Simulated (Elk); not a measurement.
# CaMnSn: which magnetic order is lowest, part 2 of 3

A self-consistent run ends on one state, which hangs on the start. Several orders of CaMnSn are started in Elk and their energies compared.

Elk 11.2.3 (patched build); PBE; all-electron APW+lo, Dirac cores, scalar-relativistic bands.

So far, largest spin moment in the muffin-tin sphere (μB): step 2 (start 1: ferro ++) 2.99.

### Step 3. Start 2: antiferro +-

An opposed order shows whether the pairs that it reverses prefer unlike signs.

Input file elk.in:

```
tasks
  0

xctype
  20

rgkmax
  7.0

nempty
  8

swidth
  0.005

reducebf
  0.5

epsengy
  1e-05

maxscl
  100

lmaxi
  2

spinpol
  .true.

sppath
  './'

avec
  8.47353194282 0.00000000000 0.00000000000
  0.00000000000 8.47353194282 0.00000000000
  0.00000000000 0.00000000000 14.18617401757

atoms
  3
  'Ca.in'
  2
  0.0000000000 0.5000000000 0.1680000000   0.000000 0.000000 0.000000
  0.5000000000 0.0000000000 0.8320000000   0.000000 0.000000 0.000000
  'Mn.in'
  2
  0.0000000000 0.0000000000 0.0000000000   0.000000 0.000000 -0.175000
  0.5000000000 0.5000000000 0.0000000000   0.000000 0.000000 0.175000
  'Sn.in'
  2
  0.0000000000 0.5000000000 0.7370000000   0.000000 0.000000 0.000000
  0.5000000000 0.0000000000 0.2630000000   0.000000 0.000000 0.000000

ngridk
  6 6 6
```

Launch:

```bash
OMP_NUM_THREADS=4 elk
```

Numbers of over 12 decimals in the logs are rounded to 6 here.

The log of the run:

```text
Warning(init1): few empty states an atom for a second variation :    8.000000000
 they are its basis, with spin, DFT+U, afieldc (12 by default), in Hartree-Fock and RDMFT; 30 and more for pressures

--- INFO.OUT ---
┌─────────────────────────┐
│ Elk code version 11.2.3 │
└─────────────────────────┘

All units are atomic (Hartree, Bohr, etc.)

┌─────────────────────────────────────────────────┐
│ Ground-state run starting from atomic densities │
└─────────────────────────────────────────────────┘

Lattice vectors :
   8.473531943       0.000000000       0.000000000
   0.000000000       8.473531943       0.000000000
   0.000000000       0.000000000       14.18617402

Species : 1 (Ca)
 parameters loaded from : Ca.in
 name : calcium
 nuclear charge    :   -20.00000000
 electronic charge :    20.00000000
 atomic mass :    73057.72475
 muffin-tin radius :    2.400000000
 number of radial points in muffin-tin :    993
 inner part over the whole radius :   0.9970789793E-02
 number on inner part of muffin-tin    :    698
 approximate nuclear radius :   0.6614485811E-04
 number of mesh points to nuclear radius :    321
 atomic positions (lattice), magnetic fields (Cartesian) :
  1 :   0.25000000  0.25000000  0.16800000    0.00000000  0.00000000  0.00000000
  2 :  -0.25000000 -0.25000000 -0.16800000    0.00000000  0.00000000  0.00000000

Species : 2 (Mn)
 parameters loaded from : Mn.in
 name : manganese
 nuclear charge    :   -25.00000000
 electronic charge :    25.00000000
 atomic mass :    100145.9370
 muffin-tin radius :    2.400000000
 number of radial points in muffin-tin :    993
 inner part over the whole radius :   0.9953723401E-02
 number on inner part of muffin-tin    :    700
 approximate nuclear radius :   0.7074591925E-04
 number of mesh points to nuclear radius :    330
 atomic positions (lattice), magnetic fields (Cartesian) :
  1 :   0.25000000 -0.25000000  0.00000000    0.00000000  0.00000000 -0.17500000
  2 :  -0.25000000  0.25000000  0.00000000    0.00000000  0.00000000  0.17500000

Species : 3 (Sn)
 parameters loaded from : Sn.in
 name : tin
 nuclear charge    :   -50.00000000
 electronic charge :    50.00000000
 atomic mass :    216395.0922
 muffin-tin radius :    2.600000000
 number of radial points in muffin-tin :   1193
 inner part over the whole radius :   0.9914297220E-02
 number on inner part of muffin-tin    :    850
 approximate nuclear radius :   0.8828114845E-04
 number of mesh points to nuclear radius :    428
 atomic positions (lattice), magnetic fields (Cartesian) :
  1 :   0.25000000  0.25000000 -0.26300000    0.00000000  0.00000000  0.00000000
  2 :  -0.25000000 -0.25000000  0.26300000    0.00000000  0.00000000  0.00000000

Total number of atoms per unit cell :    6
Total muffin-tin volume :    378.8676964
 ratio of muffin-tin to unit cell volume :   0.3719575278

Spin treatment :
 spin-polarised
 global magnetic field (Cartesian) :    0.000000000       0.000000000       0.000000000
 collinear magnetisation in z-direction

Number of Bravais lattice symmetries :   16
Number of crystal symmetries         :   16
Crystal has inversion symmetry
Real symmetric eigensolver will be used

k-point grid :      6     6     6
k-point offset :    0.000000000       0.000000000       0.000000000
k-point set is reduced with full crystal symmetry group
Total number of k-points :       40

Muffin-tin radius times maximum |G+k| :    7.000000000
 using average radius
Maximum |G+k| for APW functions       :    2.837837838
Maximum (1/2)|G+k|²                   :    4.026661797
Maximum |G| for potential and density :    12.00000000
Constant for pseudocharge density :    8
 order of it for each species :   15  15  15
 order of it for pair densities of each species (exact exchange by exxq0 0: 15) :    9   9  11
Radial integration step length :    1

G-vector grid sizes :     35    35    56
Number of G-vectors :    29755

Maximum angular momentum used for
 APW functions            :    8
 outer part of muffin-tin :    6
 inner part of muffin-tin :    2

Number of empty states         :     48
Total number of valence states :    188
Total number of core states    :    100

Third-order local-orbitals added for an l without core states : T
Total number of local-orbitals :     96

Exchange-correlation functional :     20     0     0
 Perdew-Burke-Ernzerhof, Phys. Rev. Lett. 77, 3865 (1996)
 gradient requirement :    1
 generalised gradient approximation (GGA)

Smearing type :    3
 Fermi-Dirac
Smearing width :   0.5000000000E-02
Effective electronic temperature (K) :    1578.875124

Mixing type :    3
 Broyden mixing, J. Phys. A: Math. Gen. 17, L317 (1984)

Kohn-Sham potential initialised from atomic data

┌──────────────────────────────┐
│ Self-consistent loop started │
└──────────────────────────────┘

┌─────────────────┐
│ Loop number : 1 │
└─────────────────┘

Energies :
 Fermi                       :     0.37277101165778E-01
 sum of occupied eigenvalues :     -9625.6049744377
 electron kinetic            :      16742.943817197
 core electron kinetic       :      15926.741283761
 Coulomb                     :     -32268.429320228
 Coulomb potential           :     -25631.008173296
 nuclear-nuclear             :     -1529.6865290357
 electron-nuclear            :     -35885.090937367
 Hartree                     :      5146.3481461742
 Madelung                    :     -19452.925233581
 xc potential                :     -737.40084804031
 xc effective B-field        :    -0.78777453290972E-01
 external B-field            :      0.000000
 exchange                    :     -501.12479143242
 correlation                 :     -9.365883
 electron entropic           :    -0.11899943434464E-01
 total energy                :     -16035.988077704
 (external B-field energy excluded from total)

Density of states at Fermi energy :    144.6150482
 (states/Hartree/unit cell)

Estimated indirect band gap :   0.3444049634E-03
 from k-point 19 to k-point 29
Estimated direct band gap   :   0.1906538288E-02
 at k-point 19

Charges :
 core                        :    100.0000000
 valence                     :    90.00000000
 interstitial                :    6.878956801
 muffin-tins (core leakage)
  species : 1 (Ca)
   atom 1                    :    18.50207992     ( -0.1985143214E-06)
   atom 2                    :    18.50207992     ( -0.1985143214E-06)
  species : 2 (Mn)
   atom 1                    :    25.69507848     ( -0.2246774908E-06)
   atom 2                    :    25.69507848     ( -0.2246774908E-06)
  species : 3 (Sn)
   atom 1                    :    47.36336320     (  0.6838430502E-04)
   atom 2                    :    47.36336320     (  0.6838430502E-04)
 total in muffin-tins        :    183.1210432
 total calculated charge     :    189.9995349
 total charge                :    190.0000000
 error                       :   0.4650764581E-03

Moments :
 interstitial                :  -0.4861011623E-17
 muffin-tins
  species : 1 (Ca)
   atom 1                    :  -0.2121109674E-19
   atom 2                    :   0.2121109674E-19
  species : 2 (Mn)
   atom 1                    :    1.480148009
   atom 2                    :   -1.480148009
  species : 3 (Sn)
   atom 1                    :  -0.5596302776E-19
   atom 2                    :   0.5596302776E-19
 total in muffin-tins        :    0.000000000
 total moment                :  -0.4861011623E-17

[... earlier loops left out ...]

┌──────────────────┐
│ Loop number : 25 │
└──────────────────┘

Energies :
 Fermi                       :     0.178923
 sum of occupied eigenvalues :     -9608.5897884085
 electron kinetic            :      16728.273515010
 core electron kinetic       :      15926.524606296
 Coulomb                     :     -32256.437443858
 Coulomb potential           :     -25675.484585130
 nuclear-nuclear             :     -1529.6865290357
 electron-nuclear            :     -35815.420768284
 Hartree                     :      5088.6698534616
 Madelung                    :     -19418.695151293
 xc potential                :     -661.02012428670
 xc effective B-field        :    -0.358594
 external B-field            :      0.000000
 exchange                    :     -498.66746816807
 correlation                 :     -9.306730
 electron entropic           :    -0.82130903126030E-02
 total energy                :     -16036.146340184
 (external B-field energy excluded from total)

Density of states at Fermi energy :    87.18852774
 (states/Hartree/unit cell)

Estimated indirect band gap :   0.4065546762E-02
 from k-point 31 to k-point 2
Estimated direct band gap   :   0.6413826722E-02
 at k-point 2

Charges :
 core                        :    100.0000000
 valence                     :    90.00000000
 interstitial                :    9.034100525
 muffin-tins (core leakage)
  species : 1 (Ca)
   atom 1                    :    18.45608753     ( -0.1982566928E-06)
   atom 2                    :    18.45608753     ( -0.1982566928E-06)
  species : 2 (Mn)
   atom 1                    :    23.86199940     ( -0.2246774322E-06)
   atom 2                    :    23.86199940     ( -0.2246774322E-06)
  species : 3 (Sn)
   atom 1                    :    48.16486281     (  0.6611092535E-04)
   atom 2                    :    48.16486281     (  0.6611092535E-04)
 total in muffin-tins        :    180.9658995
 total calculated charge     :    189.9996207
 total charge                :    190.0000000
 error                       :   0.3792783084E-03

Moments :
 interstitial                :  -0.1924356928E-16
 muffin-tins
  species : 1 (Ca)
   atom 1                    :  -0.3144167681E-19
   atom 2                    :   0.3144167681E-19
  species : 2 (Mn)
   atom 1                    :    3.129816166
   atom 2                    :   -3.129816166
  species : 3 (Sn)
   atom 1                    :   0.1976944073E-20
   atom 2                    :  -0.1976944073E-20
 total in muffin-tins        :    0.000000000
 total moment                :  -0.1924356928E-16

┌──────────────────────────────┐
│ Self-consistent loop stopped │
└──────────────────────────────┘

Wrote STATE.OUT
```

Run time: 7.1 min. Hardware: 4 threads of Arm Neoverse V1, shared host; peak memory 0.59 GiB.

Spin moment in the muffin-tin sphere by atom:

| atom | spin moment in the muffin-tin sphere (μB) |
| --- | --- |
| Ca1 | 0.00 |
| Ca2 | 0.00 |
| Mn3 | 3.13 |
| Mn4 | -3.13 |
| Sn5 | 0.00 |
| Sn6 | 0.00 |

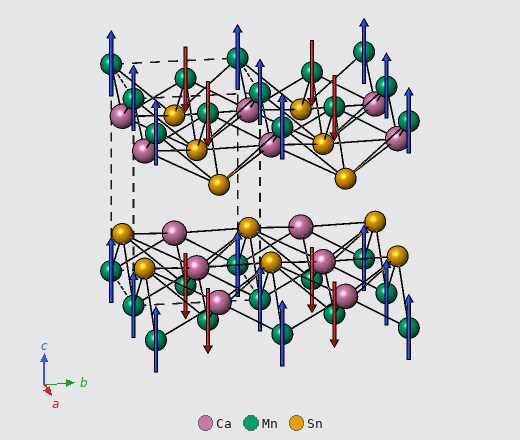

Spin moment in the muffin-tin sphere as arrows, the longest 3.13 μB. Up and down stand for the sign. Arrows give size and sign along the axis of quantisation, drawn up and down the page. The two directions have two colours. 2×2×1 cells are drawn. Some periodic images of atoms are drawn too.

Read from the output:

```
density of states at the Fermi level : 3.204 states/eV/cell
moment between the spheres           : 0 μB
magnetization                        : 0 μB
final state                          : antiferromagnetic
```

It lies 122 meV a seeded atom under the first start, and its largest moment is 3.13 μB against 2.99 μB.

### Step 4. Run 3 (no spin polarisation)

A run without seeds gives the energy of the state without moments.

elk.in, as its differences from that of step 3:

```diff
@@ -15,5 +15,2 @@
 
-reducebf
-  0.5
-
 epsengy
@@ -26,5 +23,2 @@
   2
-
-spinpol
-  .true.
 
@@ -46,4 +40,4 @@
   2
-  0.0000000000 0.0000000000 0.0000000000   0.000000 0.000000 -0.175000
-  0.5000000000 0.5000000000 0.0000000000   0.000000 0.000000 0.175000
+  0.0000000000 0.0000000000 0.0000000000   0.000000 0.000000 0.000000
+  0.5000000000 0.5000000000 0.0000000000   0.000000 0.000000 0.000000
   'Sn.in'
```

Launch:

```bash
OMP_NUM_THREADS=4 elk
```

The log of the run:

```text
┌─────────────────────────┐
│ Elk code version 11.2.3 │
└─────────────────────────┘

All units are atomic (Hartree, Bohr, etc.)

┌─────────────────────────────────────────────────┐
│ Ground-state run starting from atomic densities │
└─────────────────────────────────────────────────┘

Lattice vectors :
   8.473531943       0.000000000       0.000000000
   0.000000000       8.473531943       0.000000000
   0.000000000       0.000000000       14.18617402

Species : 1 (Ca)
 muffin-tin radius :    2.400000000
[...]
species : 2 (Mn)
   atom 1                    :    23.92239027     ( -0.2246773647E-06)
   atom 2                    :    23.92239027     ( -0.2246773647E-06)
  species : 3 (Sn)
   atom 1                    :    48.12604445     (  0.6590308625E-04)
   atom 2                    :    48.12604445     (  0.6590308625E-04)
 total in muffin-tins        :    181.0235971
 total calculated charge     :    189.9997709
 total charge                :    190.0000000
 error                       :   0.2291144032E-03

┌──────────────────────────────┐
│ Self-consistent loop stopped │
└──────────────────────────────┘

Wrote STATE.OUT

[key lines of the parts left out:]
total energy                :     -16036.101451814
```

Wall time 52 s (4 threads); peak memory 0.28 GiB; 3.3 min of CPU time.

This step gave:

```yaml
density_of_states_at_the_fermi_level: 10.79 states/eV/cell
final_state: non-magnetic (no spin polarisation)
```

It lies 489 meV a seeded atom over the first start.

### Step 5. A faulty input

An input with a fault is tried, to see how the program answers.

Input file elk.in:

```
tasks
  1

xctype
  20

rgkmax
  7.0

nempty
  8

swidth
  0.005

reducebf
  0.5

epsengy
  1e-05

maxscl
  50

lmaxi
  2

spinpol
  .true.

sppath
  './'

avec
  8.47353194282 0.00000000000 0.00000000000
  0.00000000000 8.47353194282 0.00000000000
  0.00000000000 0.00000000000 14.18617401757

atoms
  3
  'Ca.in'
  2
  0.0000000000 0.5000000000 0.1680000000   0.000000 0.000000 0.000000
  0.5000000000 0.0000000000 0.8320000000   0.000000 0.000000 0.000000
  'Mn.in'
  2
  0.0000000000 0.0000000000 0.0000000000   0.000000 0.000000 -0.175000
  0.5000000000 0.5000000000 0.0000000000   0.000000 0.000000 -0.175000
  'Sn.in'
  2
  0.0000000000 0.5000000000 0.7370000000   0.000000 0.000000 0.000000
  0.5000000000 0.0000000000 0.2630000000   0.000000 0.000000 0.000000

ngridk
  6 6 6
```

Launch:

```bash
OMP_NUM_THREADS=4 elk
```

The log of the run:

```text
┌─────────────────────────────────┐
│ Elk code version 11.2.3 started │
└─────────────────────────────────┘

Info(readinput): the functional depends on the density's gradient
 muffin-tin radial points multiplied by    2.00000
 (not where nrmtscf is given)

┌──────────────────┐
│ Current task : 1 │
└──────────────────┘

Info(findsymcrys): atomic basis shift (lattice) :
  0.2500000000      0.7500000000       0.000000000
See GEOMETRY.OUT for new atomic positions

Warning(init1): few empty states an atom for a second variation :    8.000000000
 they are its basis, with spin, DFT+U, afieldc (12 by default), in Hartree-Fock and RDMFT; 30 and more for pressures

Error(readstate): error opening STATE.OUT
```

Elapsed: 0.46 s, on 4 threads; peak memory 0.07 GiB.

The program refused the input before any cycle.

The program's message: “Error(readstate): error opening STATE.OUT”

The fault put into the input: a continued run without STATE.OUT.

Task 1 goes on from a saved state; a fresh run is task 0.

### Step 6. Ranking

These are free energies at a smearing of 0.136 eV, so its entropy term is in the differences. They are divided by the number of seeded atoms, so that cells of unlike size compare.

Orders:

| start | final state | typed order kept | energy over the lowest (meV a seeded atom) | largest sphere moment (μB) | net moment (μB a primitive cell) | DOS at the Fermi level (states/eV a primitive cell) | mesh matched | CPU time (s) |
| --- | --- | --- | --- | --- | --- | --- | --- | --- |
| ferro ++ | ferromagnetic | yes | 121.8 | 2.987 | 6.023 | 5.864 | yes | 1685 |
| antiferro +- | antiferromagnetic | yes | 0 | 3.13 | 0 | 3.204 | yes | 1683 |
| no spin polarisation | non-magnetic | - | 610.7 | 0 | 0 | 10.79 | yes | 195.7 |

[end of part 2 of 3]

[Logs and program files are shortened in this print: banners, set-up blocks, solver, clock and traceback lines can be left out without a mark of their own.]

[Logs are printed without paths, hosts, clocks, repeated set-up lines and the standing remarks that a program may print on its own settings, such as how far it seeks lower states.]

[Hosts, paths, dates, database ids (printed as entryN), source tags and the programs' standing remarks are cut or masked in the printed files.]

[Where a cell is said to come from a database of computed structures, the database is the Materials Project.]
